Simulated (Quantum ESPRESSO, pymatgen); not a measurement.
# The cell of LaMg by six functionals, against the measured one

LaMg (space group Pm3̄m, No. 221); a = 3.960 Å, as measured (Journal de Physique 46, 621 (1985)). The cell and the atoms were relaxed at zero pressure with six functionals in Quantum ESPRESSO.

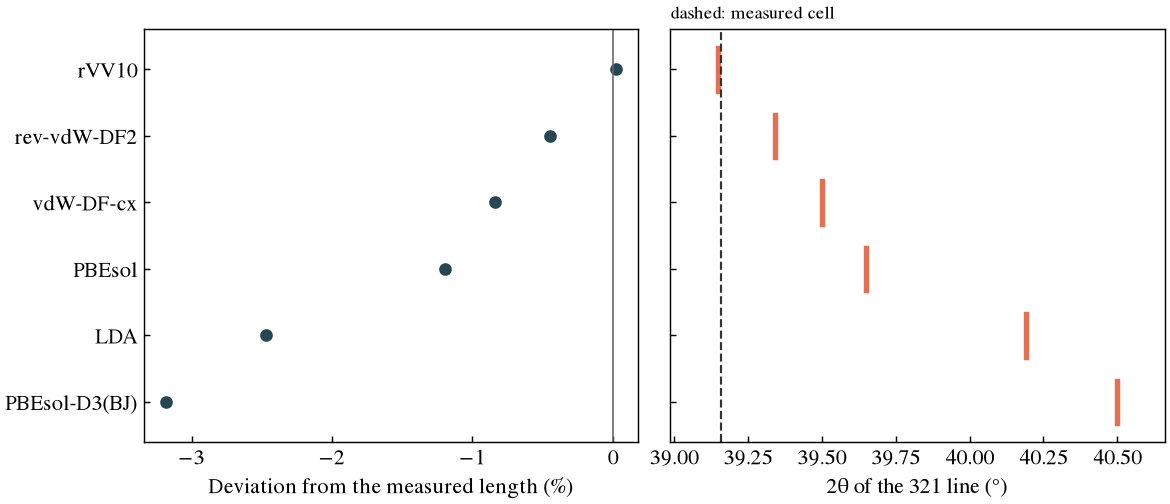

The volume deviates by −9.2 % with PBEsol-D3(BJ), the smallest cell, to +0.1 % with rVV10, the largest. The dispersion correction in PBEsol-D3(BJ) makes the cell's volume 5.9 % smaller than with PBEsol alone. In a powder pattern that matters: with Mo Kα₁ radiation (0.7093 Å) the (321) line stands at 39.16° for the measured cell and between 39.15° and 40.50° for the computed ones, a smaller cell giving the larger angle. The computed cells leave out thermal expansion and zero-point motion, which usually make a real cell slightly larger; the temperature of the measurement isn't recorded.

| functional | a (Å) | volume (%) |
| --- | --- | --- |
| measured | 3.960 |  |
| PBEsol-D3(BJ) | 3.834 | −9.2 |
| LDA | 3.862 | −7.2 |
| PBEsol | 3.913 | −3.5 |
| vdW-DF-cx | 3.927 | −2.5 |
| rev-vdW-DF2 | 3.942 | −1.3 |
| rVV10 | 3.961 | +0.1 |

Measured cost of the runs behind these results (LaMg), on shared hosts:

| program | run | level | atoms | k-mesh | cutoff | hardware | wall time |
| --- | --- | --- | --- | --- | --- | --- | --- |
| pymatgen | X-ray powder pattern | – | – | – | – | 3 threads of Intel Xeon at 2.80GHz (Skylake/Cascade Lake) | 3 s |
| Quantum ESPRESSO's pw.x | cell relaxation | PBEsol | 2 | 8×8×8 | 544.2 eV | 4 MPI ranks of Arm Neoverse V2 | 28 s |
| Quantum ESPRESSO's pw.x | cell relaxation | LDA | 2 | 8×8×8 | 544.2 eV | 4 MPI ranks of Arm Neoverse V2 | 29 s |
| Quantum ESPRESSO's pw.x | cell relaxation | PBEsol-D3(BJ) | 2 | 8×8×8 | 544.2 eV | 4 MPI ranks of Arm Neoverse V2 | 32 s |
| Quantum ESPRESSO's pw.x | cell relaxation | vdW-DF-cx | 2 | 8×8×8 | 544.2 eV | 4 MPI ranks of Arm Neoverse V2 | 49 s |
| Quantum ESPRESSO's pw.x | cell relaxation | rVV10 | 2 | 8×8×8 | 544.2 eV | 4 MPI ranks of Arm Neoverse V2 | 30 s |
| Quantum ESPRESSO's pw.x | cell relaxation | rev-vdW-DF2 | 2 | 8×8×8 | 544.2 eV | 4 MPI ranks of Arm Neoverse V2 | 50 s |

[This study's Quantum ESPRESSO runs used version 7.5.]
